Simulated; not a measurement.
# V_N-Be_Ga (0) in a 54-atom cell of GaN (F-43m), part 2 of 2

Aim: the structure, spin and electronic states of V_N-Be_Ga in GaN (F-43m) with charge 0. The model is a cell of 54 host atoms with 1 site emptied and Be put on another atom's site.

Plane-wave PAW DFT, r2SCAN; relaxation and single points of a defect supercell.

So far: The starting structure; Relaxing the atoms, r2SCAN.

## Step 2: Relaxing the atoms, r2SCAN (continued)

Level of this step: plane-wave PAW DFT, r2SCAN; relaxation of all atoms of a defect supercell; PAW set soft_1.

Step by step:

| step | energy less that of the first step (eV) | largest force component (eV/Å) |
| --- | --- | --- |
| 1 | 0.0000 | 1.7909 |
| 2 | -1.6044 | 1.3003 |
| 3 | -2.4725 | 0.4452 |
| 4 | -2.5616 | 0.1197 |
| 5 | -2.5721 | 0.0702 |
| 6 | -2.5494 | 0.2647 |
| 7 | -2.5765 | 0.0283 |
| 8 | -2.5768 | 0.0113 |

Relaxation step 6 was tried and not accepted.

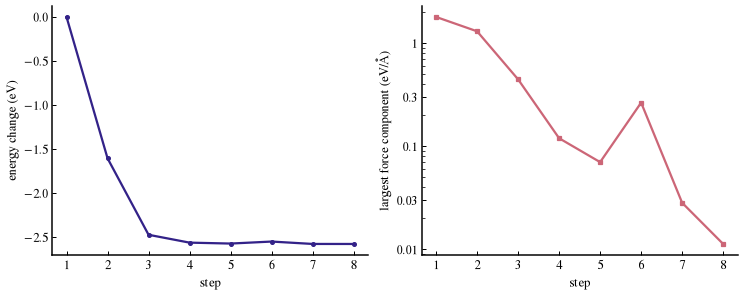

Energy and largest force along the relaxation.

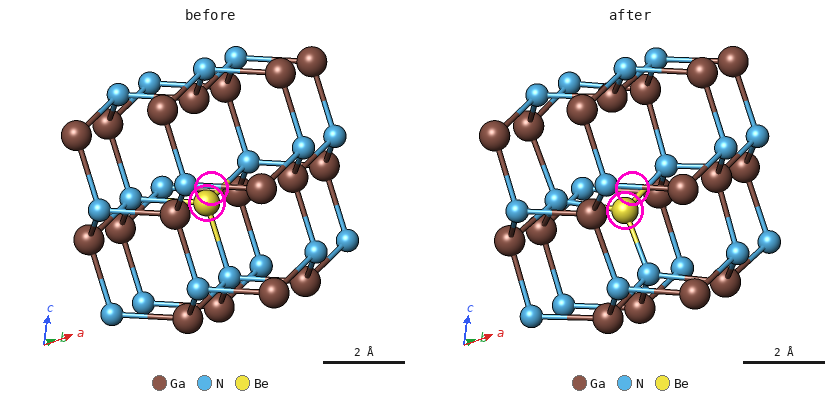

Before and after: the atoms that start within 5 Å of the centre. Be32, which moves most, is ringed if it is among them. A ring with no atom in it marks the empty centre.

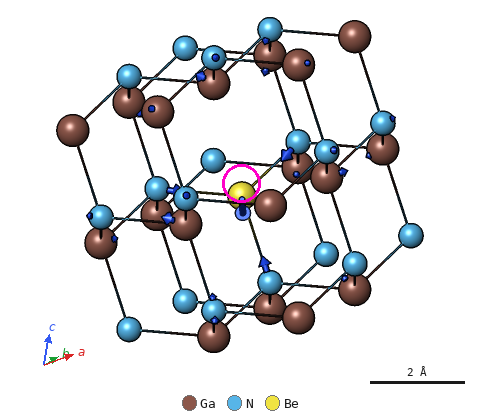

Displacements in the relaxation from the typed sites near the centre, exaggerated, the mean shift taken out; the longest in the cell stands for 0.42 Å. A ring marks the centre wherever it is empty.

The atoms that moved most (Å, from the sites as typed, ahead of the random displacement, the mean shift of all atoms taken out):

| atom | dx | dy | dz | length |
| --- | --- | --- | --- | --- |
| Be32 | 0.236 | -0.241 | 0.250 | 0.420 |
| N16 | -0.079 | 0.075 | 0.094 | 0.144 |
| N33 | -0.074 | -0.089 | -0.063 | 0.133 |
| N31 | 0.087 | 0.069 | -0.061 | 0.127 |
| Ga27 | 0.005 | -0.011 | -0.107 | 0.108 |
| Ga28 | -0.005 | 0.013 | -0.088 | 0.089 |
| Ga44 | -0.017 | 0.055 | 0.036 | 0.068 |
| Ga34 | -0.038 | -0.048 | 0.000 | 0.061 |

The largest force component ends at 0.0113 eV/Å, within the tolerance of 0.02 eV/Å. The energy fell by 2.58 eV, counted from the randomly displaced start.

The atoms nearest to the centre after the run:

| atom | distance (Å) |
| --- | --- |
| Be32 | 1.401 |
| N33 | 2.335 |
| N16 | 2.336 |
| N31 | 2.346 |
| Ga44 | 2.497 |
| Ga28 | 2.516 |
| Ga27 | 2.526 |
| Ga34 | 3.269 |
| N29 | 3.274 |
| Ga30 | 3.276 |
| N26 | 3.281 |
| Ga48 | 3.281 |
| Ga50 | 3.284 |
| Ga17 | 3.292 |
| Ga15 | 3.302 |
| N43 | 3.323 |

## Step 3: Single point

This run also reports how far each state near the gap is spread, and the spin density at the nuclei.

Contents of q0_M2.point/input.yaml:

```yaml
crystal:
  checkpoint: "../q0_M2.relax.run"
  host: checkpoint
basis:
  ecutwfc: 500
  xc_grid: 2
hamiltonian:
  xc: r2scan
  pseudopotentials: { kind: paw, paw: { folder: soft_1 } }
kpoints:
  mp_grid: { grid: [2, 2, 2], shift: [0.5, 0.5, 0.5] }
magnetization:
  spin_polarized: true
  initial_magnetization: 2
  spin_locking: { lock_magnetization: hard }
scf:
  occupations: { method: fixed }
  max_iter: 80
output:
  forces: true
  eigenvalues: true
  charged_corrections:
    epsilon: 6.0
    static_epsilon: 10.56
    defect_position: [0.375, 0.541667, 0.375]
  eigenstates: { localisation: true }
  populations: true
  efg: {}
  band_densities: [{ bands: [v1, v1] }, { bands: [c1, c1] }]
  write_density: true
  write_potential: true
  volumetric_format: npy
  elf: true
checkpoint:
  read: "../q0_M2.relax.run"
  write: "../q0_M2.point.run"
  compress: false
  write_wavefunctions: false
  write_every: 100000
```

Command:

```sh
$ dft run input.yaml --threads 8 --pin off --max-ram 15073MiB --backend cpu --events-out ev --progress --plain --runs-dir out
```

Numbers of over 12 decimals in the logs are rounded to 6 here.

What it wrote:

```text
[...]
crystal.checkpoint: the structure is that of <dir>, a `relax` run, at its step 8: its result, under r2scan at a charge of 0 e; 53 atoms read, 0 with a starting moment; crystal.structure_sha256 for this input is
[...]
Crystal: 53 atoms, lattice volume = 614.353 Å³
Basis set: ecut = 500 eV, 15593 PW (Γ), exchange–correlation on 144×144×144 points (8 copies of the dense FFT grid, shifted against one another)
Bands: 289, of which v1, the nominal top of the filled ones, is band 235 counted from 1 (234 counted from 0)
Symmetry: 1 space group operations
[...]
k-points: 4 of 8 (time reversal used)
[...]
Stability of the state it starts from, as read at its close in the collinear treatment: not read, because the mixer in use, unlike msr1, does not test its closes by its own steps (another_mixer); its run was given moments
Starting moments: Σ|m| = 2 μB on 53 of 53 sites; this step starts from the density that it was given
[...]
SCF iter   1: F=—  HF=-108675.943925 eV  |F-HF|=—  |Δ(HF+E_count)|=         —  Δρ=8.84e-7 (↑8.84e-7 ↓8.50e-7)  dr2=1.84e-8  dr2_τ=6.31e-11  dr2_m=1.89e-11  M=2.000 μB ∫|m|=2.096 μB  β_m=1.20  ethr=1.24e-11  ⟨swp⟩=3.5  Hψ=5704  notcnv=0
[...]
SCF iter   2: F=-108675.943925 eV  HF=-108675.943925 eV  |F-HF|=1.40e-8  |Δ(HF+E_count)|=   1.41e-8  Δρ=6.89e-7 (↑6.89e-7 ↓6.88e-7)  dr2=1.20e-8  dr2_τ=3.66e-11  dr2_m=2.67e-12  M=2.000 μB ∫|m|=2.096 μB  ethr=3.92e-12  ⟨swp⟩=5.8  Hψ=9991  notcnv=0
SCF 1 converged in 2 iterations: F = -108675.943925 eV  dr2 = 1.20e-8
[...]
this state was not tested for a lower state beside it, because the mixer in use, unlike msr1, does not test its closes by its own steps (another_mixer; see scf.mixing.algorithm and scf.lower_state_search)
SCF converged after 2 iterations
Magnetization: 2.0000 μB (236.0000 up, 234.0000 down)
Absolute magnetization: 2.0879 μB (∫|ρ↑−ρ↓|, with the PAW one-centre terms)
[...]
Per-site moments (μB) at R_I (Å): [(0.000592305, 0.801659), (0.00471744, 0.802216), (0.00489281, 0.804380), [... 50 left out ...]
Free energy (F): -108675.943925 eV
[...]
Internal energy: -108675.943925 eV  (E = F + TS)
E sigma→0 (E₀):  -108675.943925 eV
Fermi energy:    10.966114 (↑ 11.970769, ↓ 8.927546) eV
[...]
--- Forces (eV/Å), atoms counted from 1 ---
  atom   1  Ga     0.00235551     0.00107395    -0.00123763
  atom   2  N      0.00009153     0.00305230    -0.00130006
  [... 13 atoms left out ...]
  atom  16  N      0.00116229     0.00008794    -0.00223279
  [... 10 atoms left out ...]
  atom  27  Ga    -0.00642518     0.00380423     0.01139409
  atom  28  Ga    -0.00589043     0.00399274     0.00547021
  atom  29  N      0.00273575     0.00414055    -0.00182954
  atom  30  Ga    -0.00051565     0.00305103    -0.00136323
  atom  31  N      0.00197403     0.00032074     0.00152503
  atom  32  Be    -0.00327145     0.00584768    -0.00100567
  atom  33  N     -0.00064388    -0.00285479    -0.00163216
  atom  34  Ga    -0.00399725     0.00085845     0.00037677
  [... 9 atoms left out ...]
  atom  44  Ga    -0.00183150    -0.00863608    -0.00659616
  [... 9 atoms left out ...]
  max |Σ_I F_I| component: 3.08e-3 eV/Å
--- PAW observables at the nuclei: V_zz in 10²¹ V/m², potentials from the cell's mean, atoms counted from 1 ---
  [... 30 lines on atoms farther from the defect left out ...]
  atom  16  N  V_zz =    -1.341556   η = 0.8371   by run symmetry: allowed
            electrostatic potential = -517.623060 V   contact ρ = 1412.418125 e/Å³   contact ρ_s (e/Å³): all electrons +0.208290, valence +0.229157
  [... 20 lines on atoms farther from the defect left out ...]
  atom  27  Ga V_zz =   +12.786983   η = 0.2613   by run symmetry: allowed
[...]
atom  28  Ga V_zz =   +14.709143   η = 0.1523   by run symmetry: allowed
[...]
atom  29  N  V_zz =    +1.681845   η = 0.3013   by run symmetry: allowed
[...]
atom  30  Ga V_zz =    +1.691596   η = 0.5696   by run symmetry: allowed
[...]
atom  31  N  V_zz =    -1.454551   η = 0.8751   by run symmetry: allowed
[...]
atom  32  Be V_zz =    +1.288548   η = 0.0033   by run symmetry: allowed
[...]
atom  33  N  V_zz =    -1.374275   η = 0.8725   by run symmetry: allowed
[...]
atom  34  Ga V_zz =    +1.786674   η = 0.6191   by run symmetry: allowed
[...]
atom  44  Ga V_zz =    +7.950565   η = 0.2044   by run symmetry: allowed
[...]
--- Band table (eV; the first three rows and the last of 8) ---
[...]
[... further k-points left out ...]
--- Löwdin populations: 53 sites ---
  site symbol       q [e]    m [muB]
     0     Ga     12.1675     0.0028
     1      N      5.8083     0.0054
  [... 13 atoms left out ...]
    15      N      6.0078     0.0250
  [... 10 atoms left out ...]
    26     Ga     12.3449     0.3452
    27     Ga     12.3154     0.2984
    28      N      5.7892     0.0402
    29     Ga     12.1792     0.0017
    30      N      6.0073     0.0202
    31     Be      0.4368     0.0009
    32      N      6.0077     0.0233
    33     Ga     12.1783     0.0006
  [... 9 atoms left out ...]
    43     Ga     12.4297     0.4808
  [... 9 atoms left out ...]
  spilling = 0.002092 (of n_electrons = 470.000000)
--- Band densities, each state counted as filled ---
  window                                       electrons  max residual (eV)  cut levels
  bands: [v1, v1]                    1.000000 + 1.000000             6.3e-5           0
  bands: [c1, c1]                    1.000000 + 1.000000             4.3e-5           0
```

Wall time 70 s (8 threads of Arm Neoverse V2, shared host); peak memory 7.6 GiB.

States next to the filling edge at the first k-point, on the run's own zero (eigenstates.tsv). The participation number counts the atoms that a state is spread over, of 53; bands count from 0.

| spin | band | energy (eV) | occupation | participation | largest share on | share |
| --- | --- | --- | --- | --- | --- | --- |
| down | 228 | 8.259 | 1.00 | 29.1 | N51 | 0.07 |
| down | 229 | 8.340 | 1.00 | 29.7 | N16 | 0.07 |
| down | 230 | 8.493 | 1.00 | 32.5 | N33 | 0.06 |
| down | 231 | 8.513 | 1.00 | 31.3 | N33 | 0.06 |
| down | 232 | 8.917 | 1.00 | 31.1 | N37 | 0.05 |
| down | 233 | 8.928 | 1.00 | 29.5 | N49 | 0.06 |
| down | 234 | 9.961 | 0.00 | 10.8 | Ga28 | 0.18 |
| down | 235 | 12.131 | 0.00 | 49.4 | Ga27 | 0.04 |
| down | 236 | 12.958 | 0.00 | 16.2 | Ga27 | 0.19 |
| down | 237 | 13.286 | 0.00 | 12.2 | Ga44 | 0.18 |
| down | 238 | 13.749 | 0.00 | 47.7 | Be32 | 0.04 |
| up | 230 | 8.452 | 1.00 | 32.2 | N33 | 0.06 |
| up | 231 | 8.469 | 1.00 | 32.1 | N33 | 0.06 |
| up | 232 | 8.776 | 1.00 | 18.9 | Ga28 | 0.12 |
| up | 233 | 8.891 | 1.00 | 31.3 | N49 | 0.05 |
| up | 234 | 8.902 | 1.00 | 31.5 | N49 | 0.05 |
| up | 235 | 11.824 | 1.00 | 19.5 | Ga27 | 0.15 |
| up | 236 | 12.244 | 0.00 | 21.8 | Ga44 | 0.15 |
| up | 237 | 12.635 | 0.00 | 11.5 | Ga28 | 0.22 |
| up | 238 | 13.666 | 0.00 | 46.2 | Ga27 | 0.04 |
| up | 239 | 13.734 | 0.00 | 49.3 | Ga28 | 0.03 |
| up | 240 | 13.769 | 0.00 | 49.3 | Ga52 | 0.03 |

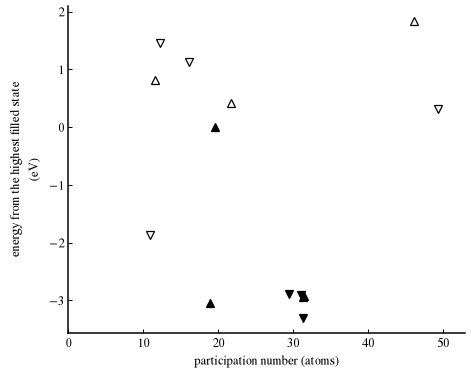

States next to the filling edge at the first k-point: energy against spread. Filled marks are occupied, open marks empty; triangles up and down are the spins.

Under r2SCAN at the first k-point of a 2×2×2 shifted mesh, the highest filled state is spin up, spread over 20 of 53 atoms, and the lowest empty one, 1.86 eV below it, is spin down, spread over 11 of 53 atoms.

Valence electrons by atom (Löwdin), nearest atoms first, with the excess over far atoms of the same element, which can also hold differences between inequivalent host sites (the log counts sites from 0):

| atom | distance from the centre (Å) | electrons | excess |
| --- | --- | --- | --- |
| Be32 | 1.40 | 0.437 | - |
| N33 | 2.34 | 6.008 | 0.205 |
| N16 | 2.34 | 6.008 | 0.205 |
| N31 | 2.35 | 6.007 | 0.204 |
| Ga44 | 2.50 | 12.430 | 0.261 |
| Ga28 | 2.52 | 12.315 | 0.146 |
| Ga27 | 2.53 | 12.345 | 0.176 |
| Ga34 | 3.27 | 12.178 | 0.009 |

The largest moments in the atoms' spheres: Ga44 0.08, N45 0.07, N10 0.07, N39 0.06, N22 0.05, N12 0.05 μB.

Isotropic hyperfine couplings from the contact spin densities (Fermi contact term with core polarisation, no dipolar part), the largest:

| atom | isotope | distance from the centre (Å) | contact spin density (e/Å³) | A (MHz) |
| --- | --- | --- | --- | --- |
| Ga44 | 69Ga | 2.50 | 13.1 | 1043.7 |
| Ga27 | 69Ga | 2.53 | 6.93 | 552.2 |
| Ga28 | 69Ga | 2.52 | 3.88 | 309.1 |
| Ga9 | 69Ga | 5.11 | 1.24 | 98.9 |
| Ga7 | 69Ga | 5.11 | 1.22 | 97.5 |
| Ga3 | 69Ga | 3.99 | 0.732 | 58.3 |
| Ga25 | 69Ga | 5.11 | 0.723 | 57.6 |
| Ga21 | 69Ga | 3.99 | 0.550 | 43.9 |
| Ga19 | 69Ga | 4.00 | 0.387 | 30.8 |
| N45 | 14N | 3.34 | 1.00 | 24.0 |

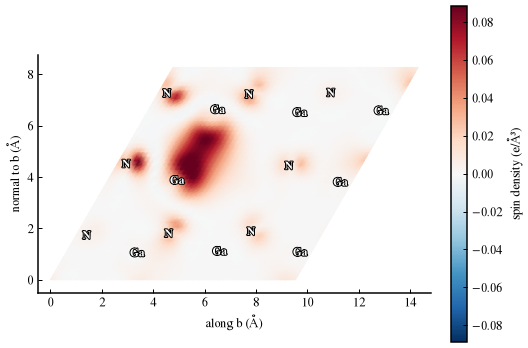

Spin density in the bc plane at fractional x = 0.375, through the centre, with atoms of Ga and N within 0.45 Å of it.

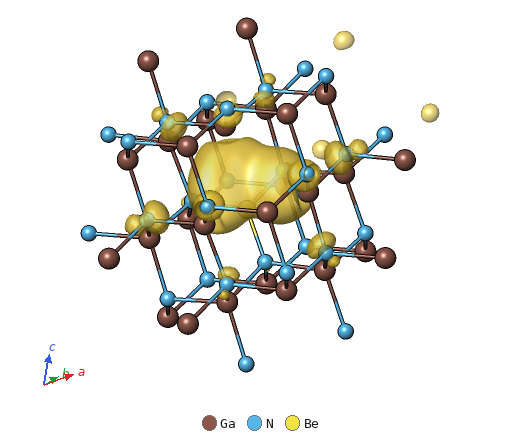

Surfaces of spin density = ±0.035 e/Å³, which hold about 50 % of the integral of its size. The two colours are the two signs. Atoms within 5.5 Å of the centre are drawn.

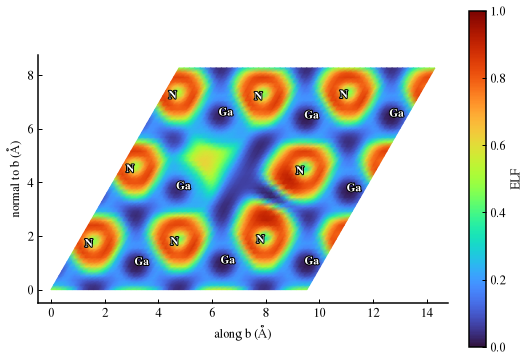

ELF in the bc plane at fractional x = 0.375, through the centre, with atoms of Ga and N within 0.45 Å of it. It is the smooth field of the valence electrons, not physical close to the nuclei.

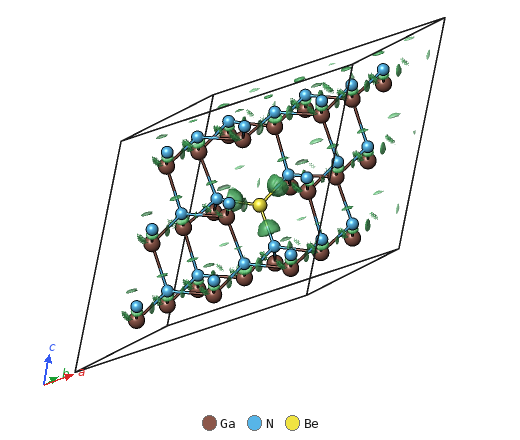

Surface of ELF = 0.84.

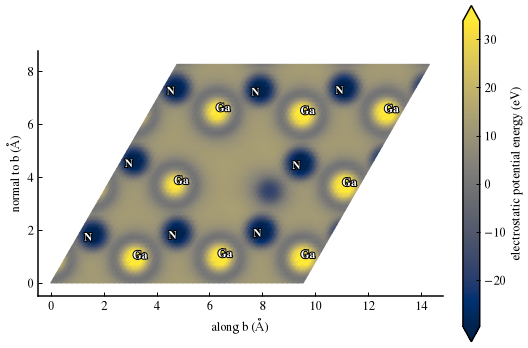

Electrostatic potential energy in the bc plane at fractional x = 0.375, through the centre, with atoms of Ga and N within 0.45 Å of it. With pseudopotentials it is smooth inside the atoms' cores, unlike the true potential.

From the caveats of place-levels on the r2SCAN run of this state at a 2×2×2 shifted mesh, each cut to its opening words:

- charge 0 (2 μB): its displacements don't fall off away from the defect: farther atoms stand 0.024 Å off the host's places
- charge 0 (2 μB): its moments are held at its close (magnetization.spin_locking), by a field of 0.931 eV a Bohr magneton, and its energy and levels are of the state that this [...]
- charge 0 (2 μB): flagged: stability check not made

## Step 4: Summary of results

| Quantity | Value |
| --- | --- |
| charge | 0 |
| total moment | 2.00 μB, locked in the input |
| energy over the lowest state of this charge, uncorrected | 2.36 eV |
| energy gained in the first finished relaxation of this state as set up | 2.58 eV, from the randomly displaced start |
| largest displacement from the ideal sites | 0.42 Å |
| atoms nearest to the centre | Be 1.40, N 2.34, N 2.34, N 2.35, Ga 2.50, Ga 2.52, Ga 2.53 Å |
| highest filled state at the first k-point | spin up, spread over 20 of 53 atoms |
| lowest empty state at the first k-point | 1.86 eV below it, spin down, spread over 11 of 53 atoms |
| largest contact hyperfine coupling | 1044 MHz (69Ga, Ga44) |

In words: At charge 0 the cell relaxes by 2.58 eV from its start (a figure that depends in part on that start) in its first finished relaxation; after the last one (r2SCAN) atoms stand up to 0.42 Å from the ideal sites; at the first k-point the highest filled state is spread over 20 of 53 atoms and the lowest empty one lies 1.86 eV below it. place-levels (r2SCAN) holds charge 0 at 0 μB (lowest) and 2 μB (2.36 eV over the lowest), and puts (+1/0) at 0.37 eV and (0/−1) at 2.42 eV (with band filling) above the valence top, with a gap of 2.17 eV. Another run of this charge, with another spin or start, lies 2.36 eV lower under r2SCAN at a 2×2×2 shifted mesh, so this is not the ground state. The energy fell by 2.577 eV from the randomly displaced start; against the sites as typed, Be32 ends farthest off, by 0.42 Å, once the mean shift is taken out. What this leaves open: r2SCAN makes the gap too small and tends to spread out bound carriers.

[Logs are printed without paths, hosts, clocks, repeated set-up lines and the standing remarks that a program may print on its own settings, such as how far it seeks lower states.]

[Hosts, paths, dates, database ids (printed as entryN), source tags and the programs' standing remarks are cut or masked in the printed files.]

[A defect's name tells the site on which it was built; relaxed atoms can leave that site.]

[For some hosts the program warned that the k-mesh of the response run may be too coarse for force constants and the static dielectric constant; such warnings are not shown here.]
